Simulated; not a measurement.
**BeH2 (Ibam): Zr_Be, q = 0**

Wanted: the geometry of Zr_Be at charge 0 in BeH2 (Ibam), and the states that it brings. We take a cell of 72 host atoms with 1 Be taken out and 1 Zr put in.

Main program and level: unnamed code; plane-wave PAW DFT, PBEsol; relaxation and single points of a defect supercell.

## Step 1: The starting structure

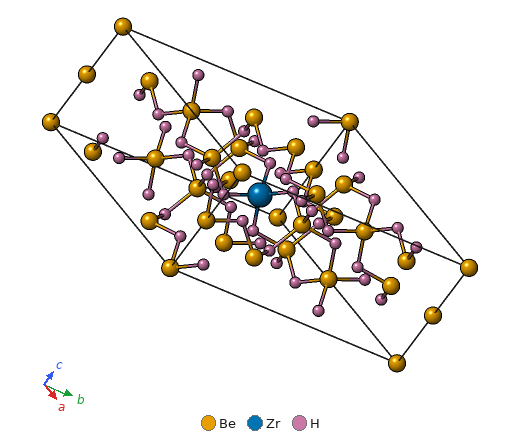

The cell as given, slightly off an axis (beryllium orange, zirconium blue, hydrogen pink). Bonds to atoms that aren't drawn are left out. Some periodic images of atoms are drawn too.

The cell holds 72 atoms: 23 Be, 1 Zr and 48 H. Its edges and angles: a = 11.554 Å, b = 8.530 Å, c = 9.624 Å, α = 78.8°, β = 46.4°, γ = 54.8°. It derives from BeH2 (space group Ibam). Nearest the centre at fractional (0.125, 0.625, 0.875): Zr5 at 0.00 Å, H33 at 1.44 Å, H37 at 1.44 Å, H65 at 1.44 Å, H28 at 1.44 Å, Be10 at 2.44 Å, Be20 at 2.44 Å, Be13 at 2.44 Å.

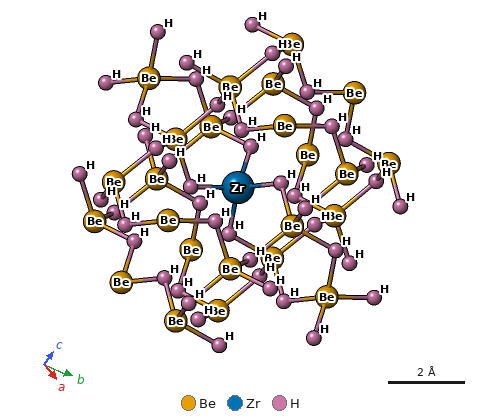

The atoms within 5 Å of the centre.

The host's dielectric constants go in as inputs: (3.63, 3.74, 3.59) for the electrons alone, (4.37, 5.16, 5.26) with the ions, computed on the host (DFPT, PBEsol).

The cell's shortest repeat is 8.0 Å.

## Step 2: Geometry, PBEsol

Random displacements of about 0.08 Å break the site symmetry at the start, so that the relaxation can reach a distorted minimum if there is one. Forces are taken at the zone centre alone.

q0.relax/input.yaml

```yaml
crystal:
  lattice:
    - [0.0, 8.75658327, 7.53734062]
    - [3.99293485, 0.0, 7.53734062]
    - [3.99293485, 8.75658327, 0.0]
  atoms:
    - { symbol: Be, position: [0.125, 0.625, 0.375] }
    - { symbol: Be, position: [0.375, 0.875, 0.625] }
    - { symbol: Be, position: [0.625, 0.125, 0.875] }
    - { symbol: Be, position: [0.875, 0.375, 0.125] }
    - { symbol: Zr, position: [0.125, 0.625, 0.875] }
    - { symbol: Be, position: [0.375, 0.875, 0.125] }
    - { symbol: Be, position: [0.625, 0.125, 0.375] }
    - { symbol: Be, position: [0.875, 0.375, 0.625] }
    - { symbol: Be, position: [0.02468749, 0.47531251, 0.64340648] }
    - { symbol: Be, position: [0.27468749, 0.72531251, 0.89340648] }
    - { symbol: Be, position: [0.52468749, 0.97531251, 0.14340648] }
    - { symbol: Be, position: [0.77468749, 0.22531251, 0.39340648] }
    - { symbol: Be, position: [0.14340648, 0.35659352, 0.02468749] }
    - { symbol: Be, position: [0.39340648, 0.60659352, 0.27468749] }
    - { symbol: Be, position: [0.64340648, 0.85659352, 0.52468749] }
    - { symbol: Be, position: [0.89340648, 0.10659352, 0.77468749] }
    - { symbol: Be, position: [0.10659352, 0.89340648, 0.22531251] }
    - { symbol: Be, position: [0.35659352, 0.14340648, 0.47531251] }
    - { symbol: Be, position: [0.60659352, 0.39340648, 0.72531251] }
    - { symbol: Be, position: [0.85659352, 0.64340648, 0.97531251] }
    - { symbol: Be, position: [0.22531251, 0.77468749, 0.60659352] }
    - { symbol: Be, position: [0.47531251, 0.02468749, 0.85659352] }
    - { symbol: Be, position: [0.72531251, 0.27468749, 0.10659352] }
    - { symbol: Be, position: [0.97531251, 0.52468749, 0.35659352] }
    - { symbol: H, position: [0.16188844, 0.99211204, 0.24855818] }
    - { symbol: H, position: [0.41188844, 0.24211204, 0.49855818] }
    - { symbol: H, position: [0.66188844, 0.49211204, 0.74855818] }
    - { symbol: H, position: [0.91188844, 0.74211204, 0.99855818] }
    - { symbol: H, position: [0.00788796, 0.83811156, 0.40255866] }
    - { symbol: H, position: [0.25788796, 0.08811156, 0.65255866] }
    - { symbol: H, position: [0.50788796, 0.33811156, 0.90255866] }
    - { symbol: H, position: [0.75788796, 0.58811156, 0.15255866] }
    - { symbol: H, position: [0.24855818, 0.59744134, 0.66188844] }
    - { symbol: H, position: [0.49855818, 0.84744134, 0.91188844] }
    - { symbol: H, position: [0.74855818, 0.09744134, 0.16188844] }
    - { symbol: H, position: [0.99855818, 0.34744134, 0.41188844] }
    - { symbol: H, position: [0.09744134, 0.74855818, 0.99211204] }
    - { symbol: H, position: [0.34744134, 0.99855818, 0.24211204] }
    - { symbol: H, position: [0.59744134, 0.24855818, 0.49211204] }
    - { symbol: H, position: [0.84744134, 0.49855818, 0.74211204] }
    - { symbol: H, position: [0.21955135, 0.78044865, 0.46069923] }
    - { symbol: H, position: [0.46955135, 0.03044865, 0.71069923] }
    - { symbol: H, position: [0.71955135, 0.28044865, 0.96069923] }
    - { symbol: H, position: [0.96955135, 0.53044865, 0.21069923] }
    - { symbol: H, position: [0.21069923, 0.28930077, 0.46955135] }
    - { symbol: H, position: [0.46069923, 0.53930077, 0.71955135] }
    - { symbol: H, position: [0.71069923, 0.78930077, 0.96955135] }
    - { symbol: H, position: [0.96069923, 0.03930077, 0.21955135] }
    - { symbol: H, position: [0.03044865, 0.46955135, 0.78930077] }
    - { symbol: H, position: [0.28044865, 0.71955135, 0.03930077] }
    - { symbol: H, position: [0.53044865, 0.96955135, 0.28930077] }
    - { symbol: H, position: [0.78044865, 0.21955135, 0.53930077] }
    - { symbol: H, position: [0.03930077, 0.96069923, 0.78044865] }
    - { symbol: H, position: [0.28930077, 0.21069923, 0.03044865] }
    - { symbol: H, position: [0.53930077, 0.46069923, 0.28044865] }
    - { symbol: H, position: [0.78930077, 0.71069923, 0.53044865] }
    - { symbol: H, position: [0.15255866, 0.50144182, 0.25788796] }
    - { symbol: H, position: [0.40255866, 0.75144182, 0.50788796] }
    - { symbol: H, position: [0.65255866, 0.00144182, 0.75788796] }
    - { symbol: H, position: [0.90255866, 0.25144182, 0.00788796] }
    - { symbol: H, position: [0.00144182, 0.65255866, 0.58811156] }
    - { symbol: H, position: [0.25144182, 0.90255866, 0.83811156] }
    - { symbol: H, position: [0.50144182, 0.15255866, 0.08811156] }
    - { symbol: H, position: [0.75144182, 0.40255866, 0.33811156] }
    - { symbol: H, position: [0.24211204, 0.41188844, 0.84744134] }
    - { symbol: H, position: [0.49211204, 0.66188844, 0.09744134] }
    - { symbol: H, position: [0.74211204, 0.91188844, 0.34744134] }
    - { symbol: H, position: [0.99211204, 0.16188844, 0.59744134] }
    - { symbol: H, position: [0.08811156, 0.25788796, 0.00144182] }
    - { symbol: H, position: [0.33811156, 0.50788796, 0.25144182] }
    - { symbol: H, position: [0.58811156, 0.75788796, 0.50144182] }
    - { symbol: H, position: [0.83811156, 0.00788796, 0.75144182] }
  host:
    repeats: [1, 1, 1]
    atoms:
      - { symbol: Be, position: [0.125, 0.625, 0.375] }
      - { symbol: Be, position: [0.375, 0.875, 0.625] }
      # ... 70 more atoms of the perfect host
basis:
  ecutwfc: 420
  xc_grid: 2
hamiltonian:
  xc: pbesol
  pseudopotentials: { kind: paw, paw: { folder: soft_1 }, xc_functional: pbe }
kpoints:
  mp_grid: { grid: [1, 1, 1] }
scf:
  occupations: { method: fixed }
  max_iter: 80
output:
  forces: true
  charged_corrections:
    epsilon: [3.63, 3.74, 3.59]
    static_epsilon: [4.37, 5.16, 5.26]
    defect_position: [0.125, 0.625, 0.875]
relax:
  f_tol: 0.02
  max_steps: 80
  random_displacement: { amplitude: 0.08, seed: 4195 }
checkpoint:
  write: "../q0.relax.run"
  compress: false
  write_wavefunctions: true
  write_every: 100000
```

Command:

```
dft run input.yaml --threads 4 --pin off --max-ram 15073MiB --backend cpu --events-out ev --progress --plain --runs-dir out
```

Numbers of over 12 decimals in the logs are rounded to 6 here.

Log:

```text
[... repeated set-up lines and file paths are left out, and long positions are rounded to six places ...]
Engine: dft, aarch64-unknown-linux-gnu
Pseudopotentials: kind: paw
Pseudopotential: Be, paw, valence charge 2, recommended cutoff 420 eV (normal), soft_1/Be.paw
Pseudopotential: Zr, paw, valence charge 12, recommended cutoff 420 eV (normal), soft_1/Zr.paw
Pseudopotential: H, paw, valence charge 1, recommended cutoff 420 eV (normal), soft_1/H.paw
Functional definition: PBEsol
  exchange = pbesol_x
  correlation = pbesol_c
Crystal: 72 atoms, lattice volume = 527.078 Å³
Basis set: ecut = 420 eV, 10297 PW (Γ), exchange–correlation on 160×120×144 points (8 copies of the dense FFT grid, shifted against one another)
Bands: 125, of which v1, the nominal top of the filled ones, is band 53 counted from 1 (52 counted from 0)
Symmetry: 1 space group operations
k-points: 1
Non-local potential: Be, projectors of the file, l = 0: 2, l = 1: 2, l = 2: 1
Non-local potential: Zr, projectors of the file, l = 0: 3, l = 1: 2, l = 2: 2, l = 3: 1
Non-local potential: H, projectors of the file, l = 0: 2, l = 1: 1
PAW form: soft (Blöchl's): semilocal exchange-correlation on the pseudo side does not see the compensation charge
PAW frozen core: Be, regenerated for the run's functional, and the local potential with it (the file was generated under x = pbe(κ = 0.804, μ = 0.219515), c = pbe(β = 0.066725))
PAW frozen core: Zr, regenerated for the run's functional, and the local potential with it (the file was generated under x = pbe(κ = 0.804, μ = 0.219515), c = pbe(β = 0.066725))
PAW one-centre angular grid: Be, 110 points (default); XC on 64 Gauss nodes
PAW one-centre angular grid: Zr, 590 points (default); XC on 64 Gauss nodes
PAW one-centre angular grid: H, 110 points (default); XC on 64 Gauss nodes
Initial density: superposition of atomic densities (chi_scale 0.1, normalization cell, long waves kept (reshape's long-wave potential 0.13 eV rms))
Initial wavefunctions: pseudopotential atomic-orbital guess
Functional: x = pbesol(κ = 0.804, μ = 0.123457), c = pbesol(β = 0.046)
SCF iter   1: F=—  HF=-6962.143524 eV  |F-HF|=—  |Δ(HF+E_count)|=         —  Δρ=9.51e-2  dr2=4.80e1  ethr=3.10e-3  ⟨swp⟩=5.0  Hψ=441  notcnv=0  defer=70
preconditioner: auto → Resta (q_TF=auto, 2.088 Å⁻¹)  ε∞=2.7  [insulator: Δε(μ)=0.780 eV  Ē_g=12.459 eV  n_scr=78 (ndim 8)  ℏωp=16.0 eV  f_vac=0.000  ε∞_Penn≈2.7]
SCF iter   2: F=—  HF=-6949.273220 eV  |F-HF|=—  |Δ(HF+E_count)|=    1.29e1  Δρ=4.59e-2  dr2=1.06e1  ethr=3.10e-3  ⟨swp⟩=3.0  Hψ=193  notcnv=0  defer=70
SCF iter   3: F=—  HF=-6945.984312 eV  |F-HF|=—  |Δ(HF+E_count)|=    3.29e0  Δρ=1.37e-2  dr2=1.73e0  ethr=3.10e-3  ⟨swp⟩=2.0  Hψ=189  notcnv=0  defer=68
SCF iter   4: F=—  HF=-6945.684634 eV  |F-HF|=—  |Δ(HF+E_count)|=   3.00e-1  Δρ=5.10e-3  dr2=1.55e-1  ethr=1.63e-3  ⟨swp⟩=2.0  Hψ=185  notcnv=0  defer=70
SCF iter   5: F=—  HF=-6945.682802 eV  |F-HF|=—  |Δ(HF+E_count)|=   1.83e-3  Δρ=1.76e-3  dr2=1.46e-2  ethr=1.46e-4  ⟨swp⟩=2.0  Hψ=135  notcnv=0  defer=70
SCF iter   6: F=—  HF=-6945.692815 eV  |F-HF|=—  |Δ(HF+E_count)|=   1.00e-2  Δρ=4.16e-4  dr2=1.34e-3  ethr=1.38e-5  ⟨swp⟩=3.0  Hψ=98  notcnv=0  defer=70
SCF iter   7: F=—  HF=-6945.693790 eV  |F-HF|=—  |Δ(HF+E_count)|=   9.74e-4  Δρ=1.12e-4  dr2=6.11e-5  ethr=1.26e-6  ⟨swp⟩=2.0  Hψ=100  notcnv=0  defer=70
SCF iter   8: F=-6945.693869 eV  HF=-6945.693867 eV  |F-HF|=1.48e-6  |Δ(HF+E_count)|=   7.74e-5  Δρ=3.30e-5  dr2=7.95e-6  ethr=9.43e-9  ⟨swp⟩=5.0  Hψ=289  notcnv=0
SCF 1 converged in 8 iterations: F = -6945.693869 eV  dr2 = 7.95e-6
  greatest PAW one-centre occupation: 0.998 electrons in one spin orbital (limit 2), on the Zr atom at site 4 (counted from 0), in its partial waves of l = 0
relax step   1: F+E_penalty+E_count = -6945.69386864 eV  Δ(F+E_penalty+E_count) = +0.000e0 eV  max|allowed force component| = 9.550e0 eV/Å  Δτ_max = 0.0000 Å  (8 SCF iters, dr2 threshold 1.00e-5 eV, accepted)
[... the SCF cycles and remarks between the steps are left out from here to the last step ...]
relax step   2: F+E_penalty+E_count = -6952.83689508 eV  Δ(F+E_penalty+E_count) = -7.143e0 eV  max|allowed force component| = 4.141e0 eV/Å  Δτ_max = 0.1962 Å  (6 SCF iters, dr2 threshold 1.00e-4 eV, accepted)
relax step   3: F+E_penalty+E_count = -6956.24638938 eV  Δ(F+E_penalty+E_count) = -3.409e0 eV  max|allowed force component| = 1.266e0 eV/Å  Δτ_max = 0.1948 Å  (6 SCF iters, dr2 threshold 1.00e-4 eV, accepted)
relax step   4: F+E_penalty+E_count = -6957.47709284 eV  Δ(F+E_penalty+E_count) = -1.231e0 eV  max|allowed force component| = 1.949e-1 eV/Å  Δτ_max = 0.1916 Å  (6 SCF iters, dr2 threshold 1.00e-4 eV, accepted)
relax step   5: F+E_penalty+E_count = -6957.67065274 eV  Δ(F+E_penalty+E_count) = -1.936e-1 eV  max|allowed force component| = 1.885e-1 eV/Å  Δτ_max = 0.2000 Å  (7 SCF iters, dr2 threshold 2.37e-6 eV, accepted)
relax step   6: F+E_penalty+E_count = -6957.73555586 eV  Δ(F+E_penalty+E_count) = -6.490e-2 eV  max|allowed force component| = 9.202e-2 eV/Å  Δτ_max = 0.1956 Å  (6 SCF iters, dr2 threshold 2.22e-6 eV, accepted)
relax step   7: F+E_penalty+E_count = -6957.69387879 eV  Δ(F+E_penalty+E_count) = +4.168e-2 eV  max|allowed force component| = 2.601e-1 eV/Å  Δτ_max = 0.1500 Å  (6 SCF iters, dr2 threshold 2.02e-6 eV, rejected (line search))
relax step   8: F+E_penalty+E_count = -6957.75176962 eV  Δ(F+E_penalty+E_count) = -1.621e-2 eV  max|allowed force component| = 3.590e-2 eV/Å  Δτ_max = 0.0750 Å  (7 SCF iters, accepted)
relax step   9: F+E_penalty+E_count = -6957.76165390 eV  Δ(F+E_penalty+E_count) = -9.884e-3 eV  max|allowed force component| = 6.925e-2 eV/Å  Δτ_max = 0.1000 Å  (7 SCF iters, accepted)
relax step  10: F+E_penalty+E_count = -6957.77028393 eV  Δ(F+E_penalty+E_count) = -8.630e-3 eV  max|allowed force component| = 1.184e-1 eV/Å  Δτ_max = 0.0433 Å  (5 SCF iters, dr2 threshold 7.30e-7 eV, accepted)
relax step  11: F+E_penalty+E_count = -6957.80914715 eV  Δ(F+E_penalty+E_count) = -3.886e-2 eV  max|allowed force component| = 2.537e-1 eV/Å  Δτ_max = 0.1901 Å  (6 SCF iters, dr2 threshold 1.40e-5 eV, accepted)
relax step  12: F+E_penalty+E_count = -6957.84535363 eV  Δ(F+E_penalty+E_count) = -3.621e-2 eV  max|allowed force component| = 1.916e-1 eV/Å  Δτ_max = 0.1980 Å  (5 SCF iters, dr2 threshold 6.44e-5 eV, accepted)
relax step  13: F+E_penalty+E_count = -6957.79289628 eV  Δ(F+E_penalty+E_count) = +5.246e-2 eV  max|allowed force component| = 3.165e-1 eV/Å  Δτ_max = 0.2000 Å  (6 SCF iters, dr2 threshold 2.10e-5 eV, rejected (line search))
relax step  14: F+E_penalty+E_count = -6957.88576219 eV  Δ(F+E_penalty+E_count) = -4.041e-2 eV  max|allowed force component| = 6.438e-2 eV/Å  Δτ_max = 0.1000 Å  (8 SCF iters, accepted)
relax step  15: F+E_penalty+E_count = -6957.87686316 eV  Δ(F+E_penalty+E_count) = +8.899e-3 eV  max|allowed force component| = 3.846e-1 eV/Å  Δτ_max = 0.1000 Å  (7 SCF iters, dr2 threshold 4.68e-7 eV, rejected (line search))
relax step  16: F+E_penalty+E_count = -6957.89570978 eV  Δ(F+E_penalty+E_count) = -9.948e-3 eV  max|allowed force component| = 6.752e-2 eV/Å  Δτ_max = 0.0482 Å  (7 SCF iters, accepted)
relax step  17: F+E_penalty+E_count = -6957.89527983 eV  Δ(F+E_penalty+E_count) = +4.299e-4 eV  max|allowed force component| = 4.878e-2 eV/Å  Δτ_max = 0.0416 Å  (6 SCF iters, dr2 threshold 5.14e-7 eV, rejected (line search))
SCF iter   1: F=—  HF=-6957.900024 eV  |F-HF|=—  |Δ(HF+E_count)|=         —  Δρ=1.71e-3  dr2=1.04e-2  ethr=1.02e-4  ⟨swp⟩=4.0  Hψ=220  notcnv=0  defer=70
SCF iter   2: F=—  HF=-6957.898101 eV  |F-HF|=—  |Δ(HF+E_count)|=   1.92e-3  Δρ=8.64e-4  dr2=2.35e-3  ethr=9.83e-6  ⟨swp⟩=2.0  Hψ=134  notcnv=0  defer=70
SCF iter   3: F=—  HF=-6957.897621 eV  |F-HF|=—  |Δ(HF+E_count)|=   4.80e-4  Δρ=8.25e-5  dr2=5.58e-5  ethr=2.21e-6  ⟨swp⟩=2.0  Hψ=106  notcnv=0  defer=67
SCF iter   4: F=—  HF=-6957.897681 eV  |F-HF|=—  |Δ(HF+E_count)|=   5.96e-5  Δρ=2.51e-5  dr2=8.14e-6  ethr=5.26e-8  ⟨swp⟩=2.0  Hψ=110  notcnv=0  defer=67
SCF iter   5: F=—  HF=-6957.897680 eV  |F-HF|=—  |Δ(HF+E_count)|=   8.80e-7  Δρ=9.11e-6  dr2=9.47e-7  ethr=7.68e-9  ⟨swp⟩=2.0  Hψ=111  notcnv=0  defer=67
SCF iter   6: F=-6957.897680 eV  HF=-6957.897680 eV  |F-HF|=3.37e-8  |Δ(HF+E_count)|=   1.87e-8  Δρ=2.92e-6  dr2=6.21e-8  ethr=9.43e-11  ⟨swp⟩=3.0  Hψ=343  notcnv=0
SCF 18 converged in 6 iterations: F = -6957.897680 eV  dr2 = 6.21e-8
relax step  18: F+E_penalty+E_count = -6957.89767971 eV  Δ(F+E_penalty+E_count) = -1.970e-3 eV  max|allowed force component| = 1.101e-2 eV/Å  Δτ_max = 0.0207 Å  (6 SCF iters, accepted)
NSCF: frozen V_eff on 1 k-points
the band table was solved once a step of the walk had ended and its energy, with any forces and stress, was formed, with the checks that follow a solve (823 applications of the Hamiltonian). They found nothing against the state; [...]
SCF converged after 6 iterations
Free energy (F): -6957.897680 eV
Harris-Foulkes:  -6957.897680 eV  (|F-HF|=3.37e-8)
Internal energy: -6957.897680 eV  (E = F + TS)
E sigma→0 (E₀):  -6957.897680 eV
Fermi energy:    2.712629 eV
--- Per-component energies (eV) ---
  E_band       = -505.907603
  E_kinetic    = 1440.219401
  E_local      = -2227.686544  (includes V_loc(G=0)·N_el)
  E_nonlocal   = 195.183603
  E_hartree    = 724.232390
  E_xc         = -1030.480983
  E_vxc        = -1194.912282  (∫ρ·V_xc dr)
  E_paw        = -4241.613291  (= ΣΔE_a)
  E_vpaw       = -167.126664  (= ΣTr[D̂ρ^β])
  E_aug_tail   = -0.049403  (compensation charges beyond the density's cutoff)
  E_ewald      = -1818.087794
  E_core_change = 0.384941  (= ΣΔE_core)
  E_smearing   = -0.000000  (= −TS)
  E_closure    = 0.000000  (closes the sum)
  Σ components = -6957.897680   (vs F -6957.897680, Δ=0.00e0)
--- Forces (eV/Å), atoms counted from 1 ---
  atom   1  Be    -0.00040727     0.00213647    -0.00191427
  atom   2  Be    -0.00183159     0.00286666    -0.00371325
  [... 2 atoms left out ...]
  atom   5  Zr    -0.01100642     0.00099890    -0.00229814
  [... 4 atoms left out ...]
  atom  10  Be     0.00119701    -0.00261013     0.00345445
  [... 2 atoms left out ...]
  atom  13  Be     0.00220851     0.00667919     0.00690901
  [... 6 atoms left out ...]
  atom  20  Be    -0.00210725    -0.00351469    -0.00158298
  atom  21  Be     0.00311331    -0.00241113    -0.00364198
  [... 6 atoms left out ...]
  atom  28  H      0.00314162    -0.00168903     0.00525908
  [... 4 atoms left out ...]
  atom  33  H      0.00463359     0.00328603    -0.00340016
  [... 3 atoms left out ...]
  atom  37  H     -0.00020791     0.00314010     0.00403653
  [... 8 atoms left out ...]
  atom  46  H     -0.00493399    -0.00110354    -0.00195654
  [... 18 atoms left out ...]
  atom  65  H      0.00107110    -0.00211821    -0.00008125
  [... 7 atoms left out ...]
  max |Σ_I F_I| component: 4.05e-5 eV/Å
--- Band table (eV) ---
  k-point 0: bands = ["-46.0139", "-24.3951", "-24.2536", "-23.8889", [... 117 left out ...] "12.7497", "12.8466", "13.1379", "13.1605"]
--- Relaxed structure (18 steps of the walk, 14 accepted, 0 SCFs on fresh bases) ---
  F+E_penalty+E_count = -6957.89767971 eV   max|allowed force component| = 1.101e-2 eV/Å
  atoms:
    - { symbol: Be, position: [0.127784, 0.625758, 0.376537] }
    - { symbol: Be, position: [0.377581, 0.880915, 0.628955] }
    [... 2 atoms left out ...]
    - { symbol: Zr, position: [0.060789, 0.689385, 0.939188] }
    [... 4 atoms left out ...]
    - { symbol: Be, position: [0.266621, 0.758042, 0.913169] }
    [... 2 atoms left out ...]
    - { symbol: Be, position: [0.145765, 0.342494, 0.004642] }
    [... 6 atoms left out ...]
    - { symbol: Be, position: [0.812527, 0.663027, 1.007871] }
    - { symbol: Be, position: [0.257210, 0.754812, 0.592127] }
    [... 6 atoms left out ...]
    - { symbol: H, position: [0.814139, 0.831266, 1.015793] }
    [... 4 atoms left out ...]
    - { symbol: H, position: [0.285196, 0.573993, 0.640996] }
    [... 3 atoms left out ...]
    - { symbol: H, position: [0.088990, 0.765570, 1.081310] }
    [... 8 atoms left out ...]
    - { symbol: H, position: [0.408988, 0.556797, 0.767895] }
    [... 18 atoms left out ...]
    - { symbol: H, position: [0.250196, 0.391277, 0.823879] }
    [... 7 atoms left out ...]
```

It took 34 s on 4 threads of Arm Neoverse V1, shared host; peak memory 0.65 GiB.

(Part 1 of 2 ends here.)

[Logs are printed without paths, hosts, clocks, repeated set-up lines and the standing remarks that a program may print on its own settings, such as how far it seeks lower states.]

[Hosts, paths, dates, database ids (printed as entryN), source tags and the programs' standing remarks are cut or masked in the printed files.]

[A defect's name tells the site on which it was built; relaxed atoms can leave that site.]

[For some hosts the program warned that the k-mesh of the response run may be too coarse for force constants and the static dielectric constant; such warnings are not shown here.]
